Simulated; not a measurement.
**Collinear magnetic orders of FeBiO3**

Aim: find out whether FeBiO3 carries moments, and which collinear order costs least.

Method: PBEsol; plane-wave spin-polarised DFT, collinear, default PAW files, self-consistent single point.

## Step 1: Set-up

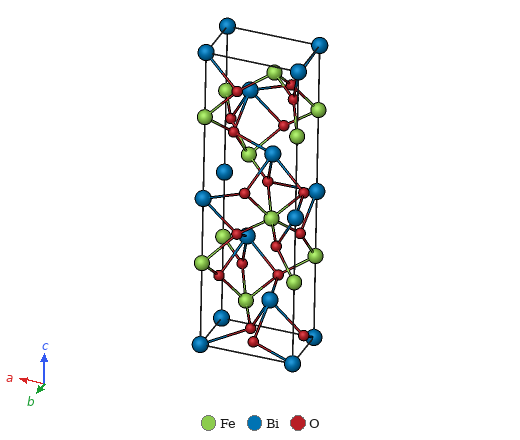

The cell as given, from a free direction (iron green, bismuth blue, oxygen red). This picture shows the conventional cell, with its axes. Bonds to atoms that aren't drawn are left out. Some periodic images of atoms are drawn too.

## Step 2: Start 1: ferro ++

A self-consistent run from these starting moments shows which magnetic state they lead to.

All moments start parallel, the simplest order.

Input file input.yaml:

```yaml
crystal:
  lattice:
    - [2.7938, 1.6130011821, 4.6223333333]
    - [-2.7938, 1.6130011821, 4.6223333333]
    - [0.0, -3.2260023641, 4.6223333333]
  atoms:
    - { symbol: Fe, position: [0.2212, 0.2212, 0.2212], spin: 4.0 }
    - { symbol: Fe, position: [0.7212, 0.7212, 0.7212], spin: 4.0 }
    - { symbol: Bi, position: [0.0, 0.0, 0.0] }
    - { symbol: Bi, position: [0.5, 0.5, 0.5] }
    - { symbol: O, position: [0.3973, 0.5233, 0.9423] }
    - { symbol: O, position: [0.9423, 0.3973, 0.5233] }
    - { symbol: O, position: [0.5233, 0.9423, 0.3973] }
    - { symbol: O, position: [0.4423, 0.0233, 0.8973] }
    - { symbol: O, position: [0.0233, 0.8973, 0.4423] }
    - { symbol: O, position: [0.8973, 0.4423, 0.0233] }
magnetization:
  spin_polarized: true
kpoints:
  mp_grid: { grid: [8, 8, 8] }
hamiltonian:
  xc: pbesol
scf:
  occupations: { method: fermi_dirac, width: 0.05 }
  lower_state_search: "off"
checkpoint:
  write: ground.run
  compress: false
  write_wavefunctions: false
  write_every: 100000
```

On the command line:

```sh
$ dft run input.yaml --threads 8 --pin off --max-ram 15360MiB --backend cpu --events-out ev --progress --plain --runs-dir out
```

Numbers of over 12 decimals in the logs are rounded to 6 here.

Log:

```text
Engine: dft, aarch64-unknown-linux-gnu
Pseudopotentials: kind: paw
Pseudopotential: Fe, paw, valence charge 16, recommended cutoff 420 eV (normal), Fe.paw
Pseudopotential: Bi, paw, valence charge 15, recommended cutoff 420 eV (normal), Bi.paw
Pseudopotential: O, paw, valence charge 6, recommended cutoff 420 eV (normal), O.paw
Functional definition: PBEsol
  exchange = pbesol_x
  correlation = pbesol_c
Crystal: 10 atoms, lattice volume = 124.981 Å³
Basis set: ecut = 420 eV, 2427 PW (Γ)
Bands: 64, of which v1, the nominal top of the filled ones, is band 49 counted from 1 (48 counted from 0)
Symmetry: 6 space group operations
Space group: R3c (ITA 161), of the structure as read, at distance tolerance 5.0e-5 Å
Magnetic group: BNS 161.69 (UNI 1299), of the structure as read, at distance tolerance 5.0e-5 Å
k-points: 65 of 512 (time reversal used)
Non-local potential: Fe, projectors of the file, l = 0: 3, l = 1: 2, l = 2: 3, l = 3: 1
Non-local potential: Bi, projectors of the file, l = 0: 2, l = 1: 2, l = 2: 2, l = 3: 2
Non-local potential: O, projectors of the file, l = 0: 2, l = 1: 2, l = 2: 1
PAW form: soft (Blöchl's): semilocal exchange-correlation on the pseudo side does not see the compensation charge
PAW frozen core: Fe, regenerated for the run's functional, and the local potential with it (the file was generated under x = pbe(κ = 0.804, μ = 0.219515), c = pbe(β = 0.066725))
PAW frozen core: Bi, regenerated for the run's functional, and the local potential with it (the file was generated under x = pbe(κ = 0.804, μ = 0.219515), c = pbe(β = 0.066725))
PAW frozen core: O, regenerated for the run's functional, and the local potential with it (the file was generated under x = pbe(κ = 0.804, μ = 0.219515), c = pbe(β = 0.066725))
PAW one-centre angular grid: Fe, 590 points (default); XC on 64 Gauss nodes
PAW one-centre angular grid: Bi, 590 points (default); XC on 64 Gauss nodes
PAW one-centre angular grid: O, 110 points (default); XC on 64 Gauss nodes
Initial density: superposition of atomic densities (chi_scale 0.1, normalization cell, long waves kept (reshape's long-wave potential 0.01 eV rms))
Starting moments: Σ|m| = 8 μB on 2 of 10 sites
Initial wavefunctions: pseudopotential atomic-orbital guess
Functional: x = pbesol(κ = 0.804, μ = 0.123457), c = pbesol(β = 0.046)
SCF iter   1: F=—  HF=-36749.568462 eV  |F-HF|=—  |Δ(HF+E_count)|=         —  Δρ=2.45e-1 (↑5.52e-2 ↓2.45e-1)  dr2=1.04e2  dr2_m=1.40e1  M=2.991 μB ∫|m|=3.115 μB  β_m=0.30  ethr=3.10e-3  ⟨swp⟩=6.1  Hψ=29584  notcnv=0  defer=48
preconditioner: auto → Kerker (q_TF=auto, 2.620 Å⁻¹)  [metal: Δε(μ)=0.008 eV  Ē_g=15.328 eV  σ=0.050 eV  W_gap=0.04  n_scr=32 (ndim 8)  ℏωp=30.1 eV  f_vac=0.000  D(μ)=8.26/eV (n_scr^D=76)]
spin=Collinear: Kerker preconditioning applied to the charge; magnetization (m = ρ↑ − ρ↓) channel mixes plain (no charge-response kernel on spin).
SCF iter   2: F=—  HF=-36747.198583 eV  |F-HF|=—  |Δ(HF+E_count)|=    2.37e0  Δρ=9.27e-2 (↑6.28e-2 ↓9.27e-2)  dr2=2.07e1  dr2_m=7.71e-1  M=9.256 μB ∫|m|=9.256 μB  β_m=0.30  ethr=3.10e-3  ⟨swp⟩=4.0  Hψ=20042  notcnv=0  defer=526
SCF iter   3: F=—  HF=-36743.881506 eV  |F-HF|=—  |Δ(HF+E_count)|=    3.32e0  Δρ=4.10e-2 (↑3.37e-2 ↓4.10e-2)  dr2=4.70e0  dr2_m=1.56e-1  M=8.735 μB ∫|m|=8.736 μB  β_m=0.30  ethr=3.10e-3  ⟨swp⟩=2.6  Hψ=17660  notcnv=0  defer=560
SCF iter   4: F=—  HF=-36744.140008 eV  |F-HF|=—  |Δ(HF+E_count)|=   2.59e-1  Δρ=6.84e-2 (↑1.80e-2 ↓6.84e-2)  dr2=6.90e0  dr2_m=1.19e0  M=7.239 μB ∫|m|=7.249 μB  β_m=0.30  ethr=3.10e-3  ⟨swp⟩=2.6  Hψ=17532  notcnv=0  defer=613
SCF iter   5: F=—  HF=-36743.498845 eV  |F-HF|=—  |Δ(HF+E_count)|=   6.41e-1  Δρ=1.78e-2 (↑1.37e-2 ↓1.78e-2)  dr2=9.52e-1  dr2_m=3.85e-2  M=8.557 μB ∫|m|=8.558 μB  β_m=0.30  ethr=3.10e-3  ⟨swp⟩=2.8  Hψ=16054  notcnv=0  defer=587
Mixer restart at iter 5: flushing history
spin-set hold released at iteration 5 (the charge has settled, or the pull on large starting moments outlasts its swing): the magnetisation degrees of freedom join the quasi-Newton model from the next iteration; the mixer history was flushed
SCF iter   6: F=—  HF=-36743.377773 eV  |F-HF|=—  |Δ(HF+E_count)|=   1.21e-1  Δρ=7.18e-3 (↑6.52e-3 ↓7.18e-3)  dr2=3.96e-2  dr2_m=4.18e-2  M=8.296 μB ∫|m|=8.299 μB  β_m=0.31  ethr=9.71e-4  ⟨swp⟩=2.0  Hψ=11690  notcnv=0  defer=583
SCF iter   7: F=—  HF=-36743.388838 eV  |F-HF|=—  |Δ(HF+E_count)|=   1.11e-2  Δρ=6.00e-3 (↑5.49e-3 ↓6.00e-3)  dr2=2.63e-2  dr2_m=3.13e-2  M=8.252 μB ∫|m|=8.255 μB  β_m=0.36  ethr=4.04e-5  ⟨swp⟩=1.7  Hψ=8259  notcnv=0  defer=583
SCF iter   8: F=—  HF=-36743.405361 eV  |F-HF|=—  |Δ(HF+E_count)|=   1.65e-2  Δρ=4.74e-3 (↑3.26e-3 ↓4.74e-3)  dr2=1.49e-2  dr2_m=1.65e-2  M=8.134 μB ∫|m|=8.142 μB  β_m=0.65  ethr=2.68e-5  ⟨swp⟩=2.1  Hψ=10547  notcnv=0  defer=583
SCF iter   9: F=—  HF=-36743.411518 eV  |F-HF|=—  |Δ(HF+E_count)|=   6.16e-3  Δρ=8.19e-4 (↑8.19e-4 ↓8.12e-4)  dr2=2.80e-3  dr2_m=1.37e-5  M=8.016 μB ∫|m|=8.029 μB  β_m=0.90  ethr=1.52e-5  ⟨swp⟩=2.5  Hψ=12481  notcnv=0  defer=583
SCF iter  10: F=—  HF=-36743.411452 eV  |F-HF|=—  |Δ(HF+E_count)|=   6.61e-5  Δρ=3.30e-4 (↑3.23e-4 ↓3.30e-4)  dr2=2.74e-4  dr2_m=3.16e-5  M=7.978 μB ∫|m|=7.992 μB  β_m=0.95  ethr=2.86e-6  ⟨swp⟩=1.1  Hψ=8010  notcnv=0  defer=583
SCF iter  11: F=—  HF=-36743.411440 eV  |F-HF|=—  |Δ(HF+E_count)|=   1.23e-5  Δρ=1.50e-4 (↑1.14e-4 ↓1.50e-4)  dr2=5.79e-5  dr2_m=1.41e-6  M=7.967 μB ∫|m|=7.981 μB  β_m=0.83  ethr=2.79e-7  ⟨swp⟩=2.1  Hψ=14204  notcnv=0  defer=583
SCF iter  12: F=—  HF=-36743.411431 eV  |F-HF|=—  |Δ(HF+E_count)|=   8.90e-6  Δρ=7.11e-5 (↑3.43e-5 ↓7.11e-5)  dr2=8.76e-6  dr2_m=1.26e-6  M=7.966 μB ∫|m|=7.980 μB  β_m=0.91  ethr=5.91e-8  ⟨swp⟩=2.0  Hψ=11323  notcnv=0  defer=583
SCF iter  13: F=—  HF=-36743.411431 eV  |F-HF|=—  |Δ(HF+E_count)|=   8.63e-8  Δρ=1.66e-5 (↑7.12e-6 ↓1.66e-5)  dr2=5.46e-7  dr2_m=7.82e-8  M=7.966 μB ∫|m|=7.979 μB  β_m=0.96  ethr=8.94e-9  ⟨swp⟩=2.1  Hψ=11318  notcnv=0  defer=583
SCF iter  14: F=—  HF=-36743.411431 eV  |F-HF|=—  |Δ(HF+E_count)|=   2.90e-8  Δρ=8.77e-6 (↑3.42e-6 ↓8.77e-6)  dr2=1.23e-7  dr2_m=2.39e-8  M=7.966 μB ∫|m|=7.979 μB  β_m=0.98  ethr=5.57e-10  ⟨swp⟩=2.2  Hψ=13900  notcnv=0  defer=583
SCF iter  15: F=-36743.411431 eV  HF=-36743.411431 eV  |F-HF|=3.99e-8  |Δ(HF+E_count)|=   3.94e-9  Δρ=5.47e-6 (↑1.40e-6 ↓5.47e-6)  dr2=4.55e-8  dr2_m=6.18e-9  M=7.966 μB ∫|m|=7.979 μB  ethr=1.02e-10  ⟨swp⟩=2.0  Hψ=15266  notcnv=0
SCF 1 converged in 15 iterations: F = -36743.411431 eV  dr2 = 4.55e-8
  greatest PAW one-centre occupation: 1.003 electrons in one spin orbital (limit 2), on the Fe atom at site 1 (counted from 0), in its partial waves of l = 1
SCF converged after 15 iterations
Magnetization: 7.9658 μB (52.9829 up, 45.0171 down)
Absolute magnetization: 7.9791 μB (∫|ρ↑−ρ↓|, with the PAW one-centre terms)
Spin contamination: 0.0677 ħ² per cell (⟨S²⟩ above its minimum at these occupations)
Per-site moments (μB) at R_I (Å): [(3.127521, 0.800405), (3.127521, 0.800405), (0.013559, 0.954610), (0.013559, 0.954610), (0.141510, 0.800405), (0.141510, 0.800405), (0.141510, 0.800405), (0.141510, 0.800405), (0.141510, 0.800405), (0.141510, 0.800405)]
Free energy (F): -36743.411431 eV
Harris-Foulkes:  -36743.411431 eV  (|F-HF|=3.99e-8)
Internal energy: -36743.353414 eV  (E = F + TS)
E sigma→0 (E₀):  -36743.382422 eV
Entropy (-TS):   -0.058017 eV (-5.802 meV/atom)
Fermi energy:    12.038366 eV
--- Per-component energies (eV) ---
  E_band       = -739.793543
  E_kinetic    = 2322.053960
  E_local      = -10014.104010  (includes V_loc(G=0)·N_el)
  E_nonlocal   = 1874.553090
  E_hartree    = 3800.908856
  E_xc         = -966.421433
  E_vxc        = -1144.448290  (∫ρ·V_xc dr)
  E_paw        = -24601.071237  (= ΣΔE_a)
  E_vpaw       = -1379.667553  (= ΣTr[D̂ρ^β])
  E_aug_tail   = 0.015480  (compensation charges beyond the density's cutoff)
  E_ewald      = -9160.037755
  E_core_change = 0.749635  (= ΣΔE_core)
  E_smearing   = -0.058017  (= −TS)
  E_closure    = -0.000000  (closes the sum)
  Σ components = -36743.411431   (vs F -36743.411431, Δ=0.00e0)
```

Run time: 24 s. Hardware: 8 threads of Arm Neoverse V1, shared host; peak memory 1.1 GiB; 3.1 min of CPU time.

Site moment by atom:

```csv
atom,site moment (μB)
Fe1,3.13
Fe2,3.13
Bi3,0.01
Bi4,0.01
O5,0.14
O6,0.14
O7,0.14
O8,0.14
O9,0.14
O10,0.14
```

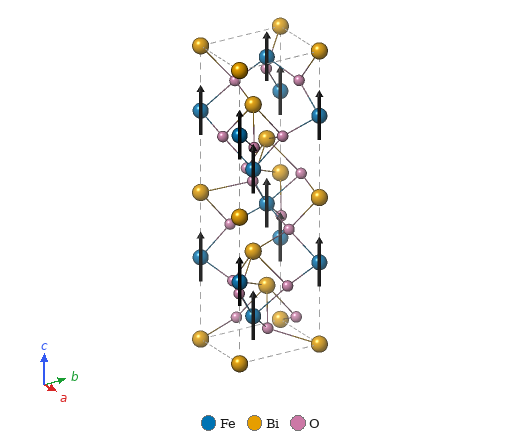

Site moment as arrows, the longest 3.13 μB. Up and down stand for the sign. Arrows give size and sign along the axis of quantisation, drawn up and down the page. Bonds to atoms that aren't drawn are left out. Some periodic images of atoms are drawn too.

The run ends ferromagnetic, with moments up to 3.13 μB.

## Step 3: Run 2 (antiferro +−)

Now an order with opposed moments, at the same cutoff and smearing.

input.yaml, as its differences from that of step 2:

```diff
@@ -7,3 +7,3 @@
     - { symbol: Fe, position: [0.2212, 0.2212, 0.2212], spin: 4.0 }
-    - { symbol: Fe, position: [0.7212, 0.7212, 0.7212], spin: 4.0 }
+    - { symbol: Fe, position: [0.7212, 0.7212, 0.7212], spin: -4.0 }
     - { symbol: Bi, position: [0.0, 0.0, 0.0] }
```

Log:

```text
[...]
Crystal: 10 atoms, lattice volume = 124.981 Å³
Basis set: ecut = 420 eV, 2427 PW (Γ)
Bands: 64, of which v1, the nominal top of the filled ones, is band 49 counted from 1 (48 counted from 0)
Symmetry: 3 space group operations
[...]
k-points: 90 of 512 (time reversal used)
[...]
Starting moments: Σ|m| = 8 μB on 2 of 10 sites
Starting magnetic order: altermagnet, g-wave, bulk spin-momentum locking; spin-degenerate planes through Γ normal to [0 1 -1], [1 -1 0], [1 0 -1] of the run's lattice
[...]
SCF iter   1: F=—  HF=-36749.831865 eV  |F-HF|=—  |Δ(HF+E_count)|=         —  Δρ=1.65e-1 (↑1.65e-1 ↓1.65e-1)  dr2=9.56e1  dr2_m=1.07e1  M=-0.000 μB ∫|m|=3.825 μB  β_m=0.30  ethr=3.10e-3  ⟨swp⟩=6.0  Hψ=41477  notcnv=0  defer=62
[...]
SCF iter   2: F=—  HF=-36747.294624 eV  |F-HF|=—  |Δ(HF+E_count)|=    2.54e0  Δρ=7.36e-2 (↑7.36e-2 ↓7.36e-2)  dr2=1.75e1  dr2_m=7.37e-1  M=0.000 μB ∫|m|=8.630 μB  β_m=0.30  ethr=3.10e-3  ⟨swp⟩=4.0  Hψ=27918  notcnv=0  defer=720
[...]
spin=Collinear: Resta preconditioning applied to the charge; magnetization (m = ρ↑ − ρ↓) channel mixes plain (no charge-response kernel on spin).
SCF iter   3: F=—  HF=-36744.400958 eV  |F-HF|=—  |Δ(HF+E_count)|=    2.89e0  Δρ=3.71e-2 (↑3.71e-2 ↓3.71e-2)  dr2=4.07e0  dr2_m=2.73e-1  M=-0.000 μB ∫|m|=8.347 μB  β_m=0.30  ethr=3.10e-3  ⟨swp⟩=3.0  Hψ=24780  notcnv=0  defer=718
[...]
SCF iter  13: F=-36744.045834 eV  HF=-36744.045835 eV  |F-HF|=4.91e-8  |Δ(HF+E_count)|=   8.86e-9  Δρ=4.74e-6 (↑4.74e-6 ↓3.98e-6)  dr2=6.32e-8  dr2_m=5.97e-9  M=0.000 μB ∫|m|=8.117 μB  ethr=1.02e-10  ⟨swp⟩=3.0  Hψ=25131  notcnv=0
SCF 1 converged in 13 iterations: F = -36744.045834 eV  dr2 = 6.32e-8
[...]
SCF converged after 13 iterations
Magnetization: 0.0000 μB (49.0000 up, 49.0000 down)
Absolute magnetization: 8.1207 μB (∫|ρ↑−ρ↓|, with the PAW one-centre terms)
[...]
Per-site moments (μB) at R_I (Å): [(3.428091, 0.800405), (-3.428084, 0.800405), (-0.000672818, 0.954610), (0.000672645, 0.954610), (0.064986, 0.800405), (0.064986, 0.800405), (0.064986, 0.800405), (-0.064989, 0.800405), (-0.064989, 0.800405), (-0.064989, 0.800405)]
Free energy (F): -36744.045834 eV
[...]
Internal energy: -36744.045793 eV  (E = F + TS)
E sigma→0 (E₀):  -36744.045814 eV
Entropy (-TS):   -0.000042 eV (-0.004 meV/atom)
Fermi energy:    11.849261 eV
[...]
```

It took 29 s on 8 threads; peak memory 1.3 GiB.

Site moment by atom:

```csv
atom,site moment (μB)
Fe1,3.43
Fe2,-3.43
Bi3,0.00
Bi4,0.00
O5,0.06
O6,0.06
O7,0.06
O8,-0.06
O9,-0.06
O10,-0.06
```

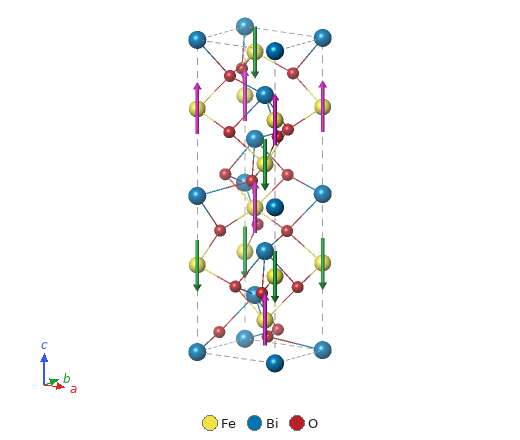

Site moment as arrows, the longest 3.43 μB. Up and down stand for the sign. Arrows give size and sign along the axis of quantisation, drawn up and down the page. The two directions have two colours. Bonds to atoms that aren't drawn are left out. Some periodic images of atoms are drawn too.

The run ends antiferromagnetic, with moments up to 3.43 μB, 63.4 meV an atom below the first run in free energy.

(Continued in part 2 of 2.)

[Logs and program files are shortened in this print: banners, set-up blocks, solver, clock and traceback lines can be left out without a mark of their own.]

[Logs are printed without paths, hosts, clocks, repeated set-up lines and the standing remarks that a program may print on its own settings, such as how far it seeks lower states.]

[Hosts, paths, dates, database ids (printed as entryN), source tags and the programs' standing remarks are cut or masked in the printed files.]

[Where a cell is said to come from a database of computed structures, the database is the Materials Project.]
